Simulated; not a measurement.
# As on the Na site in NaAsF₆: how the atoms around it move

As on the Na site in NaAsF₆, a crystal with space group R3̄: neutral, in a supercell of 64 atoms. The atoms were relaxed with PBEsol.

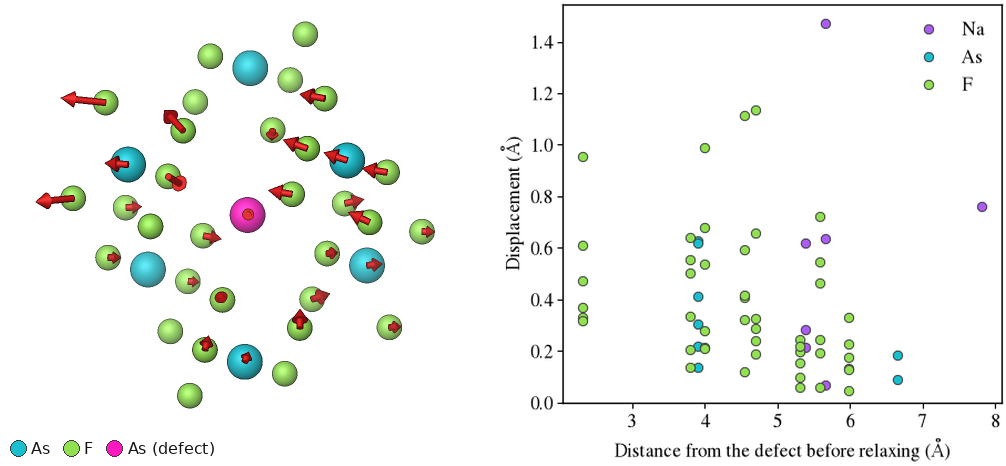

Left: the surroundings of the defect before relaxing, with arrows that show the displacements. Right: how far each other atom moves.

The nearest neighbours of the As atom are six F. Some of them move toward it and others away: F from 2.32 Å to 1.71–2.48 Å. As itself leaves the site's centre by 0.31 Å. The largest displacement of another atom is 1.47 Å; beyond 5.4 Å, half the shortest distance between a defect and its periodic image, no atom moves by more than 1.48 Å.

Measured cost: 10 min on 4 threads of Arm Neoverse V2, shared host (relaxation of atoms, PBEsol, Na7As9F48, 64 atoms, k-mesh 1×1×1, cutoff 420 eV).
